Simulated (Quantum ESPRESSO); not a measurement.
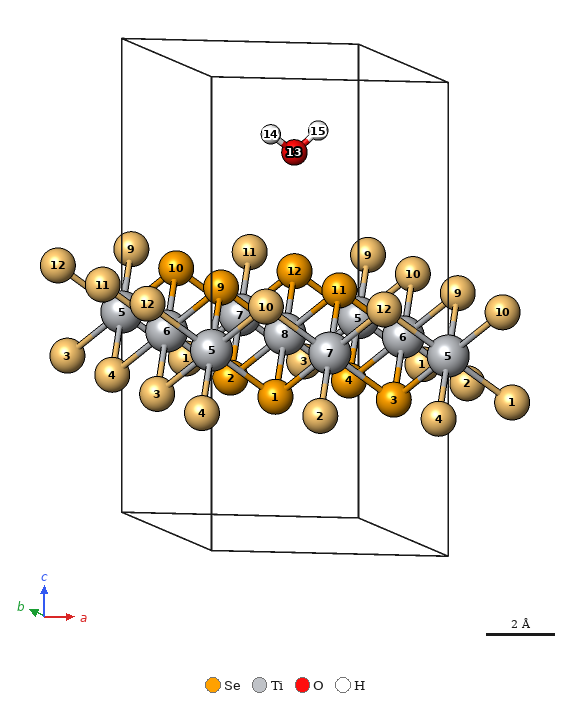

*The structure (ball-and-stick view of the cell of the calculation, with the vacuum cut short, seen slightly off an axis; neighbours outside the cell are drawn fainter; atoms are numbered from 1 in the order of the input). An atom can appear more than once, as a periodic image.*

Near neighbours in the periodic cell (some may lie outside the picture): Se has 3 Ti at 2.55 Å; Ti has 6 Se at 2.55 Å; O has 2 H at 0.98 Å; H has 1 O at 0.98 Å.

**Workfunction calculation, with input and output: Ti$_{4}$H$_{2}$Se$_{8}$O (part 1 of 2)**

System: Ti$_{4}$H$_{2}$Se$_{8}$O (slab, 15 atoms in the cell).
Method: Kohn-Sham DFT of a periodic cell, RPBE with D3, GBRV 1.5 PBE, no spin polarisation (Quantum ESPRESSO 7.5).

The structure derives from an entry of the Crystallography Open Database.

### Input
```
&CONTROL
  calculation = 'scf'
  prefix = 'pwscf'
  outdir = './tmp'
  pseudo_dir = './pseudo'
  tprnfor = .true.
  disk_io = 'low'
  tefield = .true.
  dipfield = .true.
/
&SYSTEM
  ibrav = 0
  celldm(1) = 8
  nat = 15
  ntyp = 4
  ecutwfc = 40
  ecutrho = 200
  nbnd = 67
  input_dft = 'rpbe'
  occupations = 'smearing'
  smearing = 'mp'
  degauss = 0.00734986
  vdw_corr = 'grimme-d3'
  dftd3_version = 3
  edir = 3
  emaxpos = 0.013
  eopreg = 0.0461
  eamp = 0
/
&ELECTRONS
  conv_thr = 1.5d-08
  electron_maxstep = 150
  mixing_beta = 0.3
  mixing_mode = 'local-TF'
  tqr = .true.
/
ATOMIC_SPECIES
Se    78.9710 se_pbe_v1.uspp.F.UPF
Ti    47.8670 ti_pbe_v1.4.uspp.F.UPF
O     15.9990 o_pbe_v1.2.uspp.F.UPF
H      1.0080 h_pbe_v1.4.uspp.F.UPF
CELL_PARAMETERS alat
  1.6705187476876  -0.0000000000000   0.0000000000000
 -0.8352593738320   1.4467116729784   0.0000000000000
  0.0000000000000   0.0000000000000   5.1189471961152
ATOMIC_POSITIONS crystal
Se     0.3333333600    0.1666667000    0.3691630400
Se     0.3333333200    0.6666666400    0.3691630400
Se     0.8333333900    0.1666667000    0.3691630400
Se     0.8333333500    0.6666666400    0.3691630400
Ti     0.0000000000    0.0000000000    0.4398679600
Ti    -0.0000000500    0.4999999400    0.4398679600
Ti     0.5000000300    0.0000000000    0.4398679600
Ti     0.4999999800    0.4999999400    0.4398679600
Se     0.1666667000    0.3333334000    0.5105728800
Se     0.1666666500    0.8333333400    0.5105728800
Se     0.6666667300    0.3333334000    0.5105728800
Se     0.6666666800    0.8333333400    0.5105728800
O      0.6661721800    0.8332190400    0.6752353400
H      0.5402904400    0.7644303100    0.7030028100
H      0.7921133000    0.8999591300    0.7030156400
K_POINTS automatic
2 2 1 0 0 0
```

### File pp_density.in
```
&INPUTPP
  prefix = 'pwscf'
  outdir = './tmp'
  filplot = 'density.dat'
  plot_num = 0
/
&PLOT
  nfile = 1
  filepp(1) = 'density.dat'
  iflag = 3
  output_format = 6
  fileout = 'density.cube'
/
```

### File pp_potential.in
```
&INPUTPP
  prefix = 'pwscf'
  outdir = './tmp'
  filplot = 'potential.dat'
  plot_num = 11
/
&PLOT
  nfile = 1
  filepp(1) = 'potential.dat'
  iflag = 3
  output_format = 6
  fileout = 'potential.cube'
/
```

Launch command:
```bash
OMP_NUM_THREADS=1 mpirun -n 4 pw.x -in pw.in > pw.out
OMP_NUM_THREADS=1 mpirun -n 1 pp.x -in pp_density.in > pp_density.out
OMP_NUM_THREADS=1 mpirun -n 1 pp.x -in pp_potential.in > pp_potential.out
```

### The program's output
```
This program is part of the open-source Quantum ESPRESSO suite
     for quantum simulation of materials; please cite
         "P. Giannozzi et al., J. Phys.:Condens. Matter 21 395502 (2009);
         "P. Giannozzi et al., J. Phys.:Condens. Matter 29 465901 (2017);
         "P. Giannozzi et al., J. Chem. Phys. 152 154105 (2020);
          URL
     in publications or presentations arising from this work. More details at

     Presently no symmetry can be used with electric field

     IMPORTANT: XC functional enforced from input :
     Exchange-correlation= RPBE
                           (   1   4  44   4   0   0   0)
     Any further DFT definition will be discarded
     Please, verify this is what you really want

     Subspace diagonalization in iterative solution of the eigenvalue problem:
     a serial algorithm will be used

     --------------------
     sticks:   dense  smooth     PW     G-vecs:    dense   smooth      PW
     Min         613     488    142                75543    54105    8386
     Max         614     490    144                75552    54114    8391
     Sum        2455    1957    571               302195   216441   33551

     Using Slab Decomposition

     bravais-lattice index     =            0
     lattice parameter (alat)  =       8.0000  a.u.
     unit-cell volume          =    6334.0859 (a.u.)^3
     number of atoms/cell      =           15
     number of atomic types    =            4
     number of electrons       =       104.00
     number of Kohn-Sham states=           67
     kinetic-energy cutoff     =      40.0000  Ry
     charge density cutoff     =     200.0000  Ry
     scf convergence threshold =      1.5E-08
     mixing beta               =       0.3000
     number of iterations used =            8  local-TF  mixing
     Exchange-correlation= RPBE
                           (   1   4  44   4   0   0   0)

     celldm(1)=   8.000000  celldm(2)=   0.000000  celldm(3)=   0.000000
     celldm(4)=   0.000000  celldm(5)=   0.000000  celldm(6)=   0.000000

     crystal axes: (cart. coord. in units of alat)
               a(1) = (   1.670519  -0.000000   0.000000 )
               a(2) = (  -0.835259   1.446712   0.000000 )
               a(3) = (   0.000000   0.000000   5.118947 )

     reciprocal axes: (cart. coord. in units 2 pi/alat)
               b(1) = (  0.598616  0.345611 -0.000000 )
               b(2) = (  0.000000  0.691223 -0.000000 )
               b(3) = ( -0.000000 -0.000000  0.195353 )

     PseudoPot. # 1 for Se read from file:
     se_pbe_v1.uspp.F.UPF
     Pseudo is Ultrasoft + core correction, Zval =  6.0
     Generated by new atomic code, or converted to UPF format
     Using radial grid of  877 points,  6 beta functions with:
                l(1) =   0
                l(2) =   0
                l(3) =   1
                l(4) =   1
                l(5) =   2
                l(6) =   2
     Q(r) pseudized with  8 coefficients,  rinner =    1.300   1.300   1.300
                                                       1.300   1.300

     PseudoPot. # 2 for Ti read from file:
     ti_pbe_v1.4.uspp.F.UPF
     Pseudo is Ultrasoft + core correction, Zval = 12.0
     Generated by new atomic code, or converted to UPF format
     Using radial grid of  851 points,  6 beta functions with:
                l(1) =   0
                l(2) =   0
                l(3) =   1
                l(4) =   1
                l(5) =   2
                l(6) =   2
     Q(r) pseudized with  6 coefficients,  rinner =    1.000   1.000   1.000
                                                       1.000   1.000

     PseudoPot. # 3 for O  read from file:
     o_pbe_v1.2.uspp.F.UPF
     Pseudo is Ultrasoft + core correction, Zval =  6.0
     Generated by new atomic code, or converted to UPF format
     Using radial grid of  737 points,  5 beta functions with:
                l(1) =   0
                l(2) =   0
                l(3) =   1
                l(4) =   1
                l(5) =   2
     Q(r) pseudized with  8 coefficients,  rinner =    0.900   0.900   0.900
                                                       0.900   0.900

     PseudoPot. # 4 for H  read from file:
     h_pbe_v1.4.uspp.F.UPF
     Pseudo is Ultrasoft, Zval =  1.0
     Generated by new atomic code, or converted to UPF format
     Using radial grid of  615 points,  2 beta functions with:
                l(1) =   0
                l(2) =   0
     Q(r) pseudized with  8 coefficients,  rinner =    0.700

     atomic species   valence    mass     pseudopotential
     Se                6.00    78.97100     Se( 1.00)
     Ti               12.00    47.86700     Ti( 1.00)
     O                 6.00    15.99900     O ( 1.00)
     H                 1.00     1.00800     H ( 1.00)

     No symmetry found

   Cartesian axes

     site n.     atom                  positions (alat units)
         1        Se     tau(   1) = (   0.4176297   0.2411187   1.8897261  )
         2        Se     tau(   2) = (   0.0000000   0.9644744   1.8897261  )
         3        Se     tau(   3) = (   1.2528891   0.2411187   1.8897261  )
         4        Se     tau(   4) = (   0.8352594   0.9644744   1.8897261  )
         5        Ti     tau(   5) = (   0.0000000   0.0000000   2.2516609  )
         6        Ti     tau(   6) = (  -0.4176297   0.7233557   2.2516609  )
         7        Ti     tau(   7) = (   0.8352594   0.0000000   2.2516609  )
         8        Ti     tau(   8) = (   0.4176297   0.7233557   2.2516609  )
         9        Se     tau(   9) = (   0.0000000   0.4822373   2.6135956  )
        10        Se     tau(  10) = (  -0.4176297   1.2055931   2.6135956  )
        11        Se     tau(  11) = (   0.8352594   0.4822373   2.6135956  )
        12        Se     tau(  12) = (   0.4176297   1.2055931   2.6135956  )
        13        O      tau(  13) = (   0.4168991   1.2054277   3.4564941  )
        14        H      tau(  14) = (   0.2640677   1.1059103   3.5986343  )
        15        H      tau(  15) = (   0.5715408   1.3019814   3.5986999  )

     --------------------------------------------
     DFT-D3 Dispersion Correction (3-body terms):
     --------------------------------------------
       Reference C6 values for interpolation:

         atom   Coordination number   C6
         H          0.912             6.05
         H          0.000            15.18
         O          0.000            31.01
         O          0.993            25.63
         O          1.989            20.74
         Ti         0.000          2723.84
         Ti         1.830           604.00
         Ti         3.868           643.18
         Se         0.000           427.35
         Se         0.990           427.57
         Se         1.981           421.05

       Values used:

         atom   Coordination number  R0_AB[au]  C6      C8
         Se         3.424            3.332    421.05  29958.36
         Se         3.424            3.332    421.05  29958.36
         Se         3.424            3.332    421.05  29958.36
         Se         3.424            3.332    421.05  29958.36
         Ti         7.184            3.557    643.18  76289.64
         Ti         7.184            3.557    643.18  76289.64
         Ti         7.184            3.557    643.18  76289.64
         Ti         7.184            3.557    643.18  76289.64
         Se         3.425            3.332    421.05  29958.36
         Se         3.425            3.332    421.05  29958.36
         Se         3.425            3.332    421.05  29958.36
         Se         3.428            3.332    421.05  29958.36
         O          1.988            2.345     20.83    420.27
         H          0.993            2.062      6.19     74.80
         H          0.993            2.062      6.19     74.80

         Molecular C6 ( Ry / a.u.^6 ) =     75075.27

     number of k points=     4  Methfessel-Paxton smearing, width (Ry)=  0.0073
                       cart. coord. in units 2pi/alat
        k(    1) = (   0.0000000   0.0000000   0.0000000), wk =   0.5000000
        k(    2) = (   0.0000000  -0.3456114   0.0000000), wk =   0.5000000
        k(    3) = (  -0.2993082  -0.1728057   0.0000000), wk =   0.5000000
        k(    4) = (  -0.2993082  -0.5184171   0.0000000), wk =   0.5000000

     Dense  grid:   302195 G-vectors     FFT dimensions: (  64,  64, 192)

     Smooth grid:   216441 G-vectors     FFT dimensions: (  54,  54, 180)
     Real space treatment of Q(r)

     Initializing real-space augmentation for DENSE grid
     Message from routine real_space_q:
     integrated real space q too different from target q
     Largest difference:   0.001700 for atom type # 3

     Initial potential from superposition of free atoms

     starting charge      99.9992, renormalised to     104.0000

     negative rho (up, down):  1.515E-02 0.000E+00

     Adding external electric field

     Computed dipole along edir(3) :
        Dipole               -3.1758 Ry au,         -8.0720 Debye
        Dipole field         -0.0063 Ry au,

        Potential amp.        0.4922 Ry
        Total length         39.0637 bohr

     Starting wfcs are   78 randomized atomic wfcs

     Self-consistent Calculation

     iteration #  1     ecut=    40.00 Ry     beta= 0.30
     Davidson diagonalization with overlap
     ethr =  1.00E-02,  avg # of iterations =  2.0

     negative rho (up, down):  8.118E-03 0.000E+00

     Adding external electric field

     Computed dipole along edir(3) :
        Dipole               -3.1271 Ry au,         -7.9482 Debye
        Dipole field         -0.0062 Ry au,

        Potential amp.        0.4847 Ry
        Total length         39.0637 bohr

     total energy              =    -862.39447251 Ry
     estimated scf accuracy    <      33.14380141 Ry

     iteration #  2     ecut=    40.00 Ry     beta= 0.30
     Davidson diagonalization with overlap
     ethr =  1.00E-02,  avg # of iterations =  1.0
     Minimization algorithm failed to find Fermi energy: reverting to bisection
     Possible cause: smearing is larger than the electronic band-gap.

     negative rho (up, down):  5.747E-03 0.000E+00

     Adding external electric field

     Computed dipole along edir(3) :
        Dipole               -3.0444 Ry au,         -7.7382 Debye
        Dipole field         -0.0060 Ry au,

        Potential amp.        0.4719 Ry
        Total length         39.0637 bohr

     total energy              =    -862.48464971 Ry
     estimated scf accuracy    <      10.05139990 Ry

     iteration #  3     ecut=    40.00 Ry     beta= 0.30
     Davidson diagonalization with overlap
     ethr =  9.66E-03,  avg # of iterations =  1.0

     negative rho (up, down):  4.065E-03 0.000E+00

     Adding external electric field

     Computed dipole along edir(3) :
        Dipole               -2.8165 Ry au,         -7.1587 Debye
        Dipole field         -0.0056 Ry au,

        Potential amp.        0.4365 Ry
        Total length         39.0637 bohr

     total energy              =    -861.61550583 Ry
     estimated scf accuracy    <       7.19719979 Ry

     iteration #  4     ecut=    40.00 Ry     beta= 0.30
     Davidson diagonalization with overlap
     ethr =  6.92E-03,  avg # of iterations =  1.0

     negative rho (up, down):  4.343E-03 0.000E+00

     Adding external electric field

     Computed dipole along edir(3) :
        Dipole               -2.5702 Ry au,         -6.5328 Debye
        Dipole field         -0.0051 Ry au,

        Potential amp.        0.3984 Ry
        Total length         39.0637 bohr

     total energy              =    -861.43355776 Ry
     estimated scf accuracy    <       3.86738284 Ry

     iteration #  5     ecut=    40.00 Ry     beta= 0.30
     Davidson diagonalization with overlap
     ethr =  3.72E-03,  avg # of iterations =  6.0

     negative rho (up, down):  5.261E-03 0.000E+00

     Adding external electric field

     Computed dipole along edir(3) :
        Dipole               -2.5738 Ry au,         -6.5420 Debye
        Dipole field         -0.0051 Ry au,

        Potential amp.        0.3989 Ry
        Total length         39.0637 bohr

     total energy              =    -862.98705168 Ry
     estimated scf accuracy    <       2.32381826 Ry

     iteration #  6     ecut=    40.00 Ry     beta= 0.30
     Davidson diagonalization with overlap
     ethr =  2.23E-03,  avg # of iterations =  2.0

     negative rho (up, down):  8.744E-03 0.000E+00

     Adding external electric field

     Computed dipole along edir(3) :
        Dipole               -2.3133 Ry au,         -5.8799 Debye
        Dipole field         -0.0046 Ry au,

        Potential amp.        0.3586 Ry
        Total length         39.0637 bohr

     total energy              =    -862.27841285 Ry
     estimated scf accuracy    <       1.36973983 Ry

     iteration #  7     ecut=    40.00 Ry     beta= 0.30
     Davidson diagonalization with overlap
     ethr =  1.32E-03,  avg # of iterations =  4.0

     negative rho (up, down):  8.395E-03 0.000E+00

     Adding external electric field

     Computed dipole along edir(3) :
        Dipole               -2.1965 Ry au,         -5.5829 Debye
        Dipole field         -0.0044 Ry au,

        Potential amp.        0.3405 Ry
        Total length         39.0637 bohr

     total energy              =    -862.42712596 Ry
     estimated scf accuracy    <       7.15524850 Ry

     iteration #  8     ecut=    40.00 Ry     beta= 0.30
     Davidson diagonalization with overlap
     ethr =  1.32E-03,  avg # of iterations =  1.0

     negative rho (up, down):  6.509E-03 0.000E+00

     Adding external electric field

     Computed dipole along edir(3) :
        Dipole               -2.1293 Ry au,         -5.4123 Debye
        Dipole field         -0.0042 Ry au,

        Potential amp.        0.3300 Ry
        Total length         39.0637 bohr

     total energy              =    -862.57679482 Ry
     estimated scf accuracy    <       0.38111363 Ry

     iteration #  9     ecut=    40.00 Ry     beta= 0.30
     Davidson diagonalization with overlap
     ethr =  3.66E-04,  avg # of iterations =  2.0

     negative rho (up, down):  2.286E-02 0.000E+00

     Adding external electric field

     Computed dipole along edir(3) :
        Dipole               -1.6294 Ry au,         -4.1416 Debye
        Dipole field         -0.0032 Ry au,

        Potential amp.        0.2526 Ry
        Total length         39.0637 bohr

     total energy              =    -862.54917327 Ry
     estimated scf accuracy    <       0.17224293 Ry

     iteration # 10     ecut=    40.00 Ry     beta= 0.30
     Davidson diagonalization with overlap
     ethr =  1.66E-04,  avg # of iterations =  2.0

     negative rho (up, down):  6.645E-03 0.000E+00

     Adding external electric field

     Computed dipole along edir(3) :
        Dipole               -1.4579 Ry au,         -3.7057 Debye
        Dipole field         -0.0029 Ry au,

        Potential amp.        0.2260 Ry
        Total length         39.0637 bohr

     total energy              =    -862.47480945 Ry
     estimated scf accuracy    <       5.69530805 Ry

     iteration # 11     ecut=    40.00 Ry     beta= 0.30
     Davidson diagonalization with overlap
     ethr =  1.66E-04,  avg # of iterations =  2.0

     negative rho (up, down):  4.934E-03 0.000E+00

     Adding external electric field

     Computed dipole along edir(3) :
        Dipole               -1.3738 Ry au,         -3.4917 Debye
        Dipole field         -0.0027 Ry au,

        Potential amp.        0.2129 Ry
        Total length         39.0637 bohr

     total energy              =    -862.54742003 Ry
     estimated scf accuracy    <       0.06509684 Ry

     iteration # 12     ecut=    40.00 Ry     beta= 0.30
     Davidson diagonalization with overlap
     ethr =  6.26E-05,  avg # of iterations =  1.0

     negative rho (up, down):  8.719E-03 0.000E+00

     Adding external electric field

     Computed dipole along edir(3) :
        Dipole               -0.9701 Ry au,         -2.4656 Debye
        Dipole field         -0.0019 Ry au,

        Potential amp.        0.1504 Ry
        Total length         39.0637 bohr

     total energy              =    -862.53810610 Ry
     estimated scf accuracy    <       0.05097989 Ry

     iteration # 13     ecut=    40.00 Ry     beta= 0.30
     Davidson diagonalization with overlap
     ethr =  4.90E-05,  avg # of iterations =  1.0

     negative rho (up, down):  2.356E-02 0.000E+00

     Adding external electric field

     Computed dipole along edir(3) :
        Dipole               -0.5790 Ry au,         -1.4718 Debye
        Dipole field         -0.0011 Ry au,

        Potential amp.        0.0898 Ry
        Total length         39.0637 bohr

     total energy              =    -862.53317789 Ry
     estimated scf accuracy    <       0.04065964 Ry

     iteration # 14     ecut=    40.00 Ry     beta= 0.30
     Davidson diagonalization with overlap
     ethr =  3.91E-05,  avg # of iterations =  2.0

     negative rho (up, down):  1.439E-02 0.000E+00

     Adding external electric field

     Computed dipole along edir(3) :
        Dipole               -0.1189 Ry au,         -0.3023 Debye
        Dipole field         -0.0002 Ry au,
```

Timing: the Quantum ESPRESSO run behind this took 2 min of wall time on 4 MPI ranks of Intel Xeon Platinum 8488C (Sapphire Rapids). The host was shared with other jobs, which can slow a run.
